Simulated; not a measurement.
# The (100) face of rock-salt TaN (12-atom slab): surface electronic structure, part 2 of 3

Wanted: the bands by layer, the work function or ionisation potential, and valence spectra of the (100) face of rock-salt TaN (12-atom slab). Spin–orbit coupling is left out of the bands unless a step names it.

DFT, PBEsol, plane-wave PAW, scalar-relativistic; PAW set soft_1.

So far: The structure; Relaxation.

### 2. Relaxation (continued)

Relaxation path:

| step | energy less that of the first step (eV) | largest force component (eV/Å) |
| --- | --- | --- |
| 1 | 0.0000 | 2.2087 |
| 2 | -0.7088 | 0.7175 |
| 3 | -0.7798 | 0.1462 |
| 4 | -0.7824 | 0.0254 |
| 5 | -0.7824 | 0.0254 |

Forces are held to the 8 operations that the run works with; a distortion that breaks them can't arise in this run.

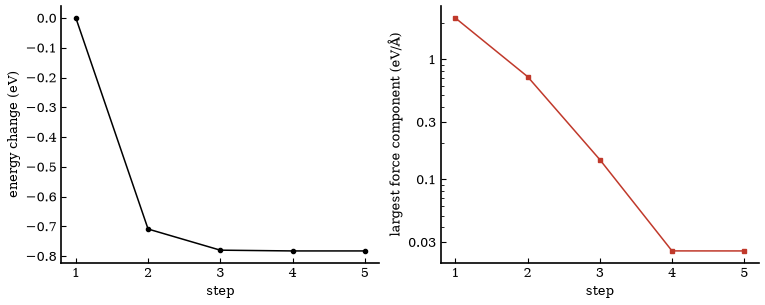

Energy and largest force along the relaxation.

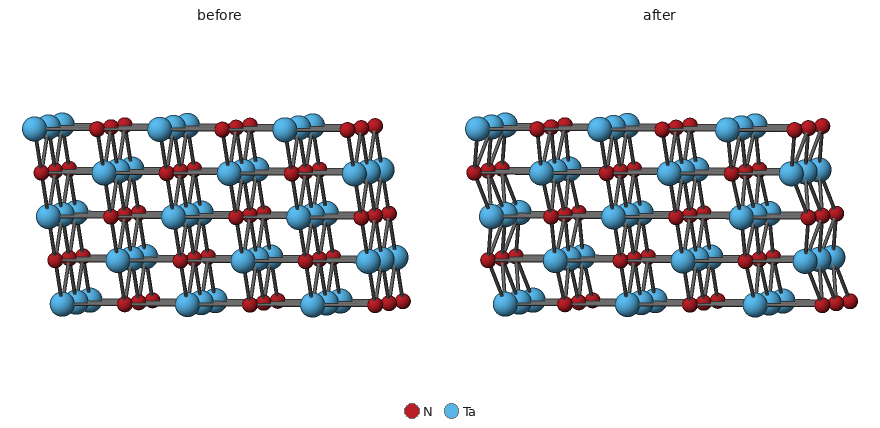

Before and after, at one scale.

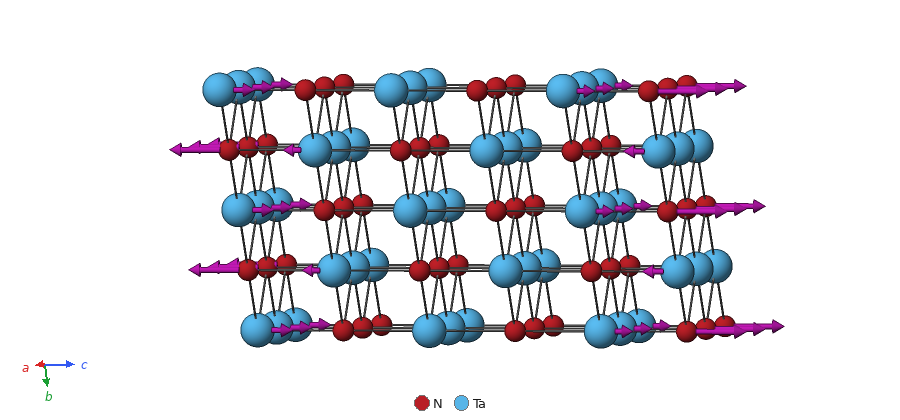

Displacements in the relaxation, exaggerated; the longest in the cell stands for 0.25 Å. 2×2×1 cells are drawn. Some periodic images of atoms are drawn too.

The atoms that moved most (Å):

| atom | dx | dy | dz | length |
| --- | --- | --- | --- | --- |
| N12 | 0.000 | 0.000 | -0.250 | 0.250 |
| N1 | 0.000 | 0.000 | 0.250 | 0.250 |
| Ta2 | 0.000 | 0.000 | -0.107 | 0.107 |
| Ta11 | 0.000 | 0.000 | 0.107 | 0.107 |
| Ta10 | 0.000 | 0.000 | -0.090 | 0.090 |
| Ta4 | 0.000 | 0.000 | 0.090 | 0.090 |

The relaxed structure:

```cif
data_structure
_symmetry_space_group_name_H-M 'P 1'
_symmetry_Int_Tables_number 1
_cell_length_a 3.0816
_cell_length_b 4.3580
_cell_length_c 23.8950
_cell_angle_alpha 90.000
_cell_angle_beta 90.000
_cell_angle_gamma 135.000
_cell_volume 226.91
loop_
_atom_site_label
_atom_site_type_symbol
_atom_site_fract_x
_atom_site_fract_y
_atom_site_fract_z
_atom_site_occupancy
N1 N 0.00000 0.00000 0.73844 1
Ta2 Ta 0.00000 0.50000 0.72349 1
N3 N 0.00000 0.50000 0.63664 1
Ta4 Ta 0.00000 0.00000 0.64057 1
N5 N 0.00000 0.00000 0.54560 1
Ta6 Ta 0.00000 0.50000 0.54560 1
N7 N 0.00000 0.50000 0.45440 1
Ta8 Ta 0.00000 0.00000 0.45440 1
N9 N 0.00000 0.00000 0.36336 1
Ta10 Ta 0.00000 0.50000 0.35943 1
Ta11 Ta 0.00000 0.00000 0.27651 1
N12 N 0.00000 0.50000 0.26156 1
```

Numbers from this step:

```yaml
free_energy: -61126.4694 eV
energy_at_zero_smearing: -61126.4654 eV
smearing_term_ts: 0.008009 eV
fermi_energy: 10.58 eV
symmetry_operations: 8
work_function_upper_face: 3.161 eV
work_function_lower_face: 3.161 eV
```

The relaxation ends 65 meV an atom lower, with a largest force component of 0.025 eV/Å on the free atoms. No moment survives the cycle: this start ends non-magnetic.

### 3. Layer-resolved bands, DOS and potential

The main run: bands along the zone's path, each state's share in the top and middle regions, the DOS and the planar potential.

The input, input.yaml:

```yaml
crystal:
  lattice:
    - [3.0815713524, 0.0, 0.0]
    - [-3.0815713524, 3.0815713524, 0.0]
    - [0.0, 0.0, 23.895]
  atoms:
    - { symbol: "N", position: [1.0, 1.0, 0.7384423732] }
    - { symbol: Ta, position: [1.0, 0.5, 0.7234852355], spin: -0.6 }
    - { symbol: "N", position: [1.0, 0.5, 0.6366437139] }
    - { symbol: Ta, position: [1.0, 1.0, 0.6405720963], spin: -0.6 }
    - { symbol: "N", position: [1.0, 1.0, 0.545595313] }
    - { symbol: Ta, position: [1.0, 0.5, 0.545595313], spin: -0.6 }
    - { symbol: "N", position: [1.0, 0.5, 0.454404687] }
    - { symbol: Ta, position: [1.0, 1.0, 0.454404687], spin: -0.6 }
    - { symbol: "N", position: [1.0, 1.0, 0.3633560601] }
    - { symbol: Ta, position: [1.0, 0.5, 0.3594276604], spin: -0.6 }
    - { symbol: Ta, position: [1.0, 1.0, 0.276514341], spin: 0.6 }
    - { symbol: "N", position: [1.0, 0.5, 0.2615573085] }
magnetization:
  spin_polarized: true
kpoints:
  mp_grid: { grid: [12, 12, 1] }
scf:
  occupations: { method: fermi_dirac, width: 0.02 }
  n_extra_bands: 11
hamiltonian:
  xc: pbesol
  pseudopotentials: { kind: paw, paw: { folder: soft_1 }, xc_functional: pbe }
output:
  forces: true
  write_potential: true
  volumetric_format: []
  dos:
    projected: true
    de: 0.05
    e_range: [-30, 12]
    method: { smearing: { sigma: 0.12, scheme: gaussian } }
  eigenstates:
    kpoints:
      - [0.5, 0.0, 0.0]
      - [0.45, 0.0, 0.0]
      - [0.4, 0.0, 0.0]
      - [0.35, 0.0, 0.0]
      - [0.3, 0.0, 0.0]
      - [0.25, 0.0, 0.0]
      # [... 22 more points ...]
      - [0.07142857, 0.07142857, 0.0]
      - [0.03571429, 0.03571429, 0.0]
    e_range: [-8.0, 6.0]
    unfold:
      supercell_matrix: [[1, 0, 0], [0, 1, 0], [0, 0, 1]]
      layers:
        axis: 3
        edges: [0.106611, 0.40888, 0.40898, 0.592983, 0.593083, 0.905841]
```

Started as:

```sh
$ dft run input.yaml --threads 4 --pin off --max-ram 11264MiB --backend cpu --events-out ev --progress --plain --runs-dir out
```

Numbers of over 12 decimals in the logs are rounded to 6 here.

Log:

```text
[...]
Crystal: 12 atoms, lattice volume = 226.909 Å³
Basis set: ecut = 420 eV, 4439 PW (Γ), exchange–correlation on 48×60×320 points (8 copies of the dense FFT grid, shifted against one another)
Bands: 65, of which v1, the nominal top of the filled ones, is band 54 counted from 1 (53 counted from 0)
Symmetry: 8 space group operations
[...]
k-points: 28 of 144
[...]
Starting moments: Σ|m| = 3.6 μB on 6 of 12 sites
[...]
SCF iter   1: F=—  HF=-61137.252805 eV  |F-HF|=—  |Δ(HF+E_count)|=         —  Δρ=5.77e-2 (↑5.44e-2 ↓5.77e-2)  dr2=3.85e1  dr2_m=2.72e-1  M=-0.203 μB ∫|m|=0.509 μB  β_m=0.30  ethr=3.10e-3  ⟨swp⟩=9.2  Hψ=17397  notcnv=0
[...]
SCF iter  12: F=-61126.459941 eV  HF=-61126.459941 eV  |F-HF|=3.38e-9  |Δ(HF+E_count)|=   3.69e-9  Δρ=3.49e-7 (↑2.66e-7 ↓3.49e-7)  dr2=7.69e-10  dr2_m=9.40e-11  M=0.000 μB ∫|m|=0.000 μB  ethr=3.96e-12  ⟨swp⟩=21.2  Hψ=32969  notcnv=0
SCF 1 converged in 12 iterations: F = -61126.459941 eV  dr2 = 7.69e-10
[...]
NSCF: frozen V_eff on 30 k-points
SCF converged after 12 iterations
Magnetization: 0.0000 μB (54.0000 up, 54.0000 down)
Absolute magnetization: 0.0000 μB (∫|ρ↑−ρ↓|, with the PAW one-centre terms)
[...]
Per-site moments (μB) at R_I (Å): [(3.427502937336743e-6, 0.910848), (-2.255578642656853e-6, 0.855970), (2.4863450978063104e-7, 0.855970), (4.584948850413965e-7, 0.899671), (-2.4765612868467014e-7, 0.898837), (5.642978670139755e-7, 0.897436), (-6.846347757839518e-7, 0.898837), (1.1367440505403911e-6, 0.897438), (-7.843781138738784e-7, 0.855972), (1.3648967628192957e-6, 0.899671), (2.1973153337956514e-8, 0.855972), (-1.397961062584383e-6, 0.910848)]
Free energy (F): -61126.459941 eV
[...]
Internal energy: -61126.453250 eV  (E = F + TS)
E sigma→0 (E₀):  -61126.456596 eV
Entropy (-TS):   -0.006691 eV (-0.558 meV/atom)
Fermi energy:    10.582586 eV
[...]
--- Forces (eV/Å), atoms counted from 1 ---
  atom   1  N     -0.00000000     0.00000000    -0.07003811
  atom   2  Ta     0.00000000     0.00000000    -0.05640786
  atom   3  N     -0.00000000     0.00000000     0.05405516
  atom   4  Ta     0.00000000     0.00000000     0.02509423
  atom   5  N     -0.00000000     0.00000000     0.98947892
  atom   6  Ta    -0.00000000     0.00000000    -0.97052021
  atom   7  N      0.00000000    -0.00000000    -0.98952045
  atom   8  Ta     0.00000000     0.00000000     0.97047782
  atom   9  N      0.00000000    -0.00000000    -0.05406182
  atom  10  Ta     0.00000000    -0.00000000    -0.02509576
  atom  11  Ta     0.00000000    -0.00000000     0.05649781
  atom  12  N      0.00000000     0.00000000     0.07005064
  max |Σ_I F_I| component: 1.04e-5 eV/Å
--- Band table (eV; the first three rows and the last of 56) ---
  k-point 0 ↑: bands = [... 50 lower, 7.2716, 7.2716, 8.1024, 8.4074, 8.8186, 8.8186, 9.7677, 9.7677, ... 7 higher]
  k-point 1 ↑: bands = [... 50 lower, 7.2062, 7.7929, 8.5481, 8.8046, 8.8695, 8.8790, 9.7034, 9.7468, ... 7 higher]
  k-point 2 ↑: bands = [... 50 lower, 7.8692, 8.6115, 8.9338, 9.0884, 9.4701, 9.5269, 9.7708, 9.8889, ... 7 higher]
  k-point 27 ↓: bands = [... 50 lower, 7.1836, 7.1836, 9.1984, 9.1984, 11.7798, 11.7798, 12.6143, 12.6144, ... 7 higher]
```

Run time: 52 s. Hardware: 4 threads of AMD EPYC 9B45 (Zen 5), shared host; peak memory 1.3 GiB.

Numbers from this step:

| Item | Value |
| --- | --- |
| free energy | -61126.4599 eV |
| energy at zero smearing | -61126.4566 eV |
| smearing term TS | 0.006691 eV |
| zero of energy | Fermi level |
| share of occupied states in no projected shell | 0.0079 of the occupied states in the window |
| DOS at the Fermi level | 4.539 states/eV/cell |
| work function, upper face | 3.170 eV |
| work function, lower face | 3.170 eV |

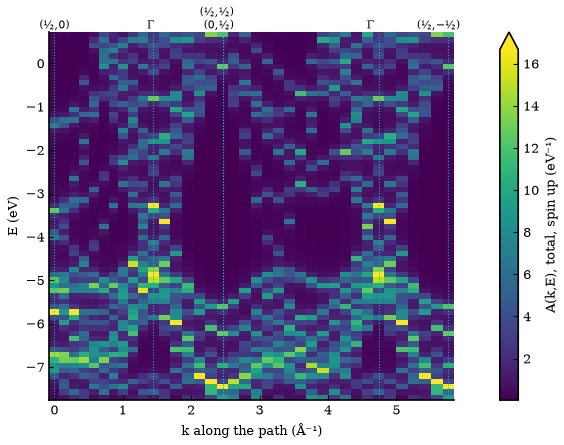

A(k,E), total, spin up over k along the path and E. Zero: Fermi level.

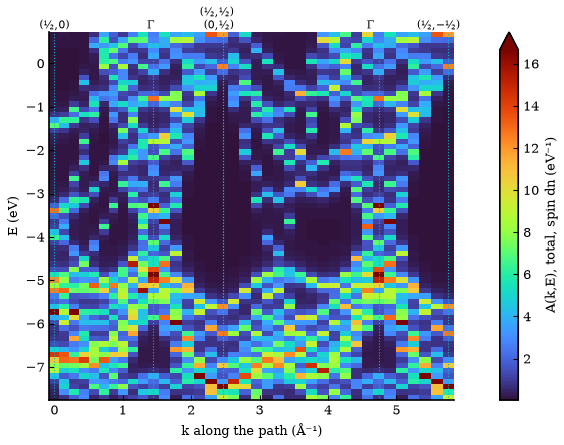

A(k,E), total, spin dn over k along the path and E. Zero: Fermi level.

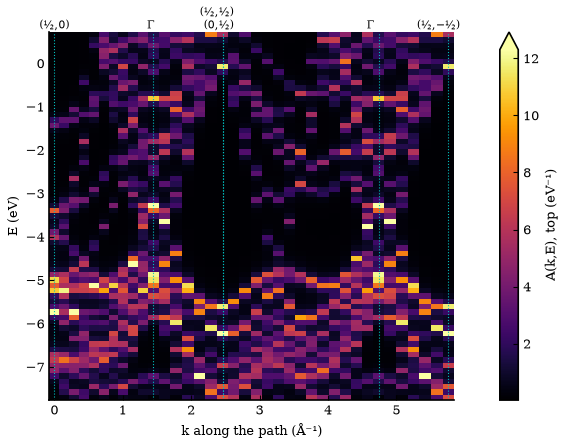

A(k,E), top over k along the path and E. Zero: Fermi level.

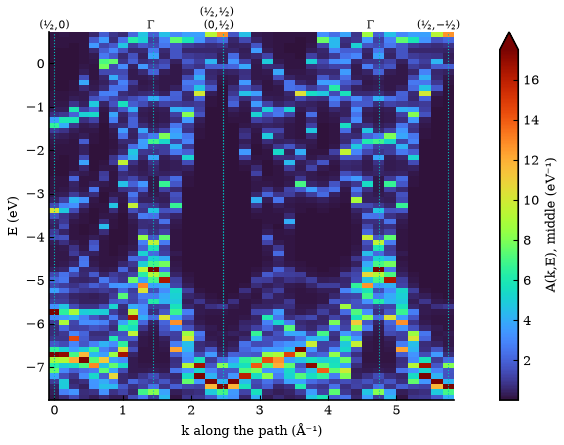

A(k,E), middle over k along the path and E. Zero: Fermi level.

Peaks of A(k,E) at the labelled points: for each region the eleven nearest the zero at most, each over 6 % of that point's highest, and the highest may be left out; weight and spread sum the levels within three half widths or 0.3 eV, so near peaks share levels. Peaks of the spectral function, the first 40 of 97 rows:

| point | weight on | E (eV) | A (1/eV) | weight near the peak | rms spread of levels (eV) |
| --- | --- | --- | --- | --- | --- |
| (½,0) | total | -5.72 | 48.61 | 8 | 0.009 |
| (½,0) | total | -5.22 | 29.02 | 12 | 0.114 |
| (½,0) | total | -5.06 | 31.74 | 12 | 0.114 |
| (½,0) | total | -4.94 | 30.62 | 12 | 0.114 |
| (½,0) | total | -3.96 | 25.89 | 4 | 0 |
| (½,0) | total | -3.4 | 25.79 | 4 | 0 |
| (½,0) | total | -1.38 | 25.37 | 4 | 0 |
| (½,0) | top | -6.78 | 9.935 | 2.916 | 0.081 |
| (½,0) | top | -5.72 | 14.64 | 2.384 | 0.009 |
| (½,0) | top | -5.22 | 12.49 | 5.411 | 0.112 |
| (½,0) | top | -5.06 | 15.07 | 5.411 | 0.112 |
| (½,0) | top | -4.94 | 13.51 | 5.411 | 0.112 |
| (½,0) | top | -3.96 | 11.57 | 1.794 | 0 |
| (½,0) | top | -3.4 | 7.801 | 1.204 | 0 |
| (½,0) | top | -1.38 | 6.645 | 1.047 | 0 |
| (½,0) | middle | -6.68 | 23.59 | 6.125 | 0.094 |
| (½,0) | middle | -5.74 | 19.43 | 3.208 | 0.009 |
| (½,0) | middle | -5.22 | 3.987 | 1.163 | 0.134 |
| (½,0) | middle | -4.94 | 3.556 | 1.163 | 0.134 |
| (½,0) | middle | -3.96 | 2.76 | 0.413 | 0 |
| (½,0) | middle | -3.4 | 10.15 | 1.586 | 0 |
| (½,0) | middle | -1.38 | 12.06 | 1.904 | 0 |
| Γ | total | -4.54 | 16.13 | 6 | 0.086 |
| Γ | total | -4.18 | 26.46 | 4 | 0 |
| Γ | total | -3.32 | 52.1 | 10 | 0.051 |
| Γ | total | -2.48 | 13.54 | 2 | 0 |
| Γ | total | -2.18 | 13.57 | 2 | 0 |
| Γ | total | -1.76 | 25.77 | 4 | 0 |
| Γ | total | -0.82 | 25.52 | 4 | 0 |
| Γ | total | -0.16 | 13.3 | 2 | 0 |
| Γ | total | 0.22 | 13.93 | 4 | 0.12 |
| Γ | total | 0.46 | 14.33 | 4 | 0.12 |
| Γ | top | -4.54 | 4.226 | 0.617 | 0.048 |
| Γ | top | -4.18 | 4.274 | 0.622 | 0 |
| Γ | top | -3.32 | 25.27 | 4.371 | 0.036 |
| Γ | top | -2.48 | 6.333 | 0.949 | 0 |
| Γ | top | -2.18 | 4.854 | 0.711 | 0 |
| Γ | top | -1.76 | 7.755 | 1.197 | 0 |
| Γ | top | -0.82 | 10.69 | 1.68 | 0 |
| Γ | top | -0.16 | 4.93 | 0.746 | 0 |

The DOS has structure finer than the step of the table below, so its rows give means over 1 eV, whole bins alone (the curve runs from -20.5 to 0.475 eV). Peaks (eV: height): total -16.8: 6.81, -6.9: 13.5, -6.1: 9.14, -5.3: 9.61; N 2p -8.3: 3.06, -6.9: 8.52, -6.1: 5.55, -5.3: 6.24; Ta 5d -6.7: 4.27, -6.1: 3.19, -5.0: 3.23, -0.6: 4.09; Ta 6s -17.7: 0.570, -17.3: 0.867, -8.9: 0.691, -8.3: 0.688; Ta 6p* -16.8: 0.216, -6.9: 0.437, -5.7: 0.211, -5.2: 0.264.

* holds the states left over by the projection beside any projected weight of its own. Table of DOS by E, zero at the Fermi level; means over each step; values in states/eV/cell:

| E (eV) | total | N 2p | Ta 5d | Ta 6s | Ta 6p* | N 2s |
| --- | --- | --- | --- | --- | --- | --- |
| -20 | 0 | 0 | 0 | 0 | 0 | 0 |
| -19 | 0.0990 | 2.8e-4 | 0.00127 | 0.0506 | 0.00120 | 0.0455 |
| -18 | 1.23 | 0.00746 | 0.145 | 0.370 | 0.0308 | 0.673 |
| -17 | 5.63 | 0.0215 | 1.22 | 0.527 | 0.166 | 3.69 |
| -16 | 3.44 | 0.0221 | 0.613 | 0.300 | 0.0836 | 2.42 |
| -15 | 1.60 | 0.0124 | 0.221 | 0.0835 | 0.0383 | 1.24 |
| -14 | 0 | 0 | 0 | 0 | 0 | 0 |
| -13 | 0 | 0 | 0 | 0 | 0 | 0 |
| -12 | 0 | 0 | 0 | 0 | 0 | 0 |
| -11 | 9.7e-4 | 4.4e-4 | 3.5e-4 | 1.7e-4 | 5.2e-6 | 7.0e-6 |
| -10 | 0.999 | 0.474 | 0.342 | 0.158 | 0.0105 | 0.0151 |
| -9 | 3.45 | 1.81 | 1.06 | 0.462 | 0.0512 | 0.0698 |
| -8 | 4.89 | 2.79 | 1.46 | 0.470 | 0.0977 | 0.0779 |
| -7 | 11.4 | 6.99 | 3.78 | 0.214 | 0.286 | 0.127 |
| -6 | 8.13 | 5.03 | 2.71 | 0.0917 | 0.176 | 0.118 |
| -5 | 6.67 | 4.10 | 2.30 | 0.0569 | 0.162 | 0.0468 |
| -4 | 1.23 | 0.684 | 0.503 | 0.00572 | 0.0225 | 0.0101 |
| -3 | 2.25 | 0.778 | 1.40 | 0.0144 | 0.0363 | 0.0188 |
| -2 | 2.67 | 0.595 | 1.97 | 0.0404 | 0.0446 | 0.0228 |
| -1 | 4.41 | 0.857 | 3.33 | 0.0816 | 0.0963 | 0.0445 |

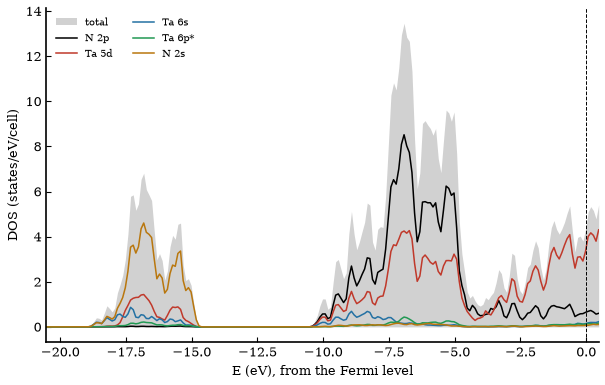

DOS against E.

This run's widths, added to any smearing of the DOS itself: Gaussian 0.35 eV, Lorentzian 0.1 eV plus 0.08 an eV of depth. Intensity against binding energy, zero at the Fermi level; values in % of the maximum within 13 eV:

| binding energy (eV) | 21.2 eV | 150 eV | 1486.7 eV | 5414.7 eV | 5950 eV |
| --- | --- | --- | --- | --- | --- |
| 0 | 29.7 | 12.3 | 49.0 | 49.3 | 49.3 |
| 2 | 40.9 | 20.2 | 62.4 | 62.2 | 62.2 |
| 4 | 23.4 | 22.3 | 24.5 | 23.9 | 23.9 |
| 6 | 88.8 | 92.6 | 82.4 | 80.0 | 80.1 |
| 8 | 50.5 | 52.4 | 49.8 | 50.9 | 51.4 |
| 10 | 13.0 | 14.1 | 15.1 | 15.7 | 15.9 |
| 12 | - | 5.73 | 4.23 | 3.82 | 3.85 |
| 14 | - | 15.7 | 8.92 | 7.02 | 7.05 |
| 16 | - | 72.2 | 42.2 | 32.9 | 33.0 |
| 18 | - | 35.0 | 23.4 | 19.7 | 19.9 |
| 20 | - | 6.35 | 4.16 | 3.51 | 3.55 |

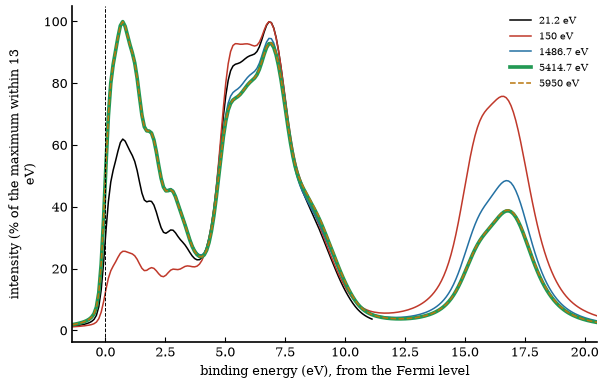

Intensity against binding energy.

Maxima picked by a test of local sharpness, so broad peaks and shoulders can be missing; peaks within 0.45 eV of a curve's cut are left out. Valence peaks, by row:

| photon energy (eV) | binding energy (eV) | height (% of the maximum within 13 eV) | main shell | its share (%) |
| --- | --- | --- | --- | --- |
| 21.2 | 6.85 | 100 | N 2p | 52.24 |
| 21.2 | 2.75 | 32.6 | Ta 5d | 74.96 |
| 21.2 | 0.75 | 61.97 | Ta 5d | 86.5 |
| 150 | 16.6 | 75.81 | N 2s | 96.23 |
| 150 | 6.85 | 100 | N 2p | 86.75 |
| 150 | 1.95 | 20.36 | N 2p | 63.78 |
| 150 | 0.75 | 25.68 | N 2p | 55.29 |
| 1487 | 16.75 | 48.52 | N 2s | 58.67 |
| 1487 | 6.85 | 94.66 | Ta 5d | 92.75 |
| 1487 | 2.75 | 45.93 | Ta 5d | 97.35 |
| 1487 | 0.7 | 100 | Ta 5d | 98.01 |
| 5415 | 16.8 | 38.75 | Ta 5d | 47.07 |
| 5415 | 6.9 | 92.99 | Ta 5d | 94.38 |
| 5415 | 2.7 | 45.51 | Ta 5d | 98.09 |
| 5415 | 0.7 | 100 | Ta 5d | 97.86 |
| 5950 | 16.8 | 38.98 | Ta 5d | 46.73 |
| 5950 | 6.9 | 93.16 | Ta 5d | 94.09 |
| 5950 | 2.7 | 45.49 | Ta 5d | 98 |
| 5950 | 0.7 | 100 | Ta 5d | 97.72 |

The planar mean, electrostatic potential oscillates, so the rows of the table below give means over windows of 2.17 Å about each position, cut where the curve ends. Its maxima inside the range that stand out by 2 % of the span (Å: eV): 7.6: -5.88, 9.7: -3.76, 11.9: -4.43, 14.2: -3.76, 16.3: -5.88. Its minima: 6.4: -21.7, 8.7: -23.5, 10.9: -23.5, 13.0: -23.5, 15.2: -23.5, 17.5: -21.7.

From the Fermi level. Planar mean, electrostatic potential against z; means over each step:

| z (Å) | planar mean, electrostatic potential (eV) |
| --- | --- |
| 1.08 | 3.17 |
| 3.25 | 3.13 |
| 5.42 | -5.18 |
| 7.59 | -13.9 |
| 9.77 | -12.7 |
| 11.93 | -13.4 |
| 14.11 | -12.7 |
| 16.27 | -14.0 |
| 18.45 | -5.46 |
| 20.62 | 3.13 |
| 22.79 | 3.17 |

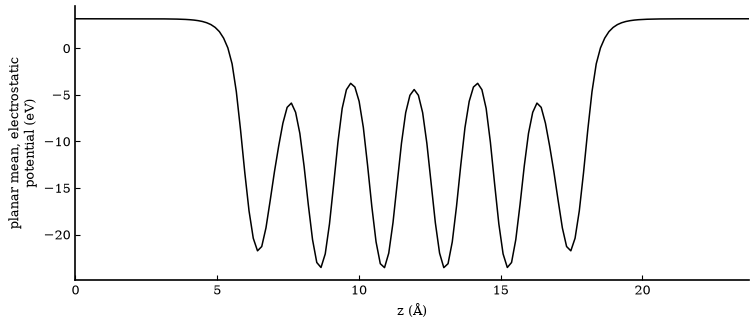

Planar mean, electrostatic potential against z.

[end of part 2 of 3]

[Logs are printed without paths, hosts, clocks, repeated set-up lines and the standing remarks that a program may print on its own settings, such as how far it seeks lower states.]

[Hosts, paths, dates, database ids (printed as entryN), source tags and the programs' standing remarks are cut or masked in the printed files.]

[Maps of the electrostatic potential energy from the program leave out the sawtooth potential of an applied field or a dipole correction, so their vacuum need not be flat; work functions include it.]
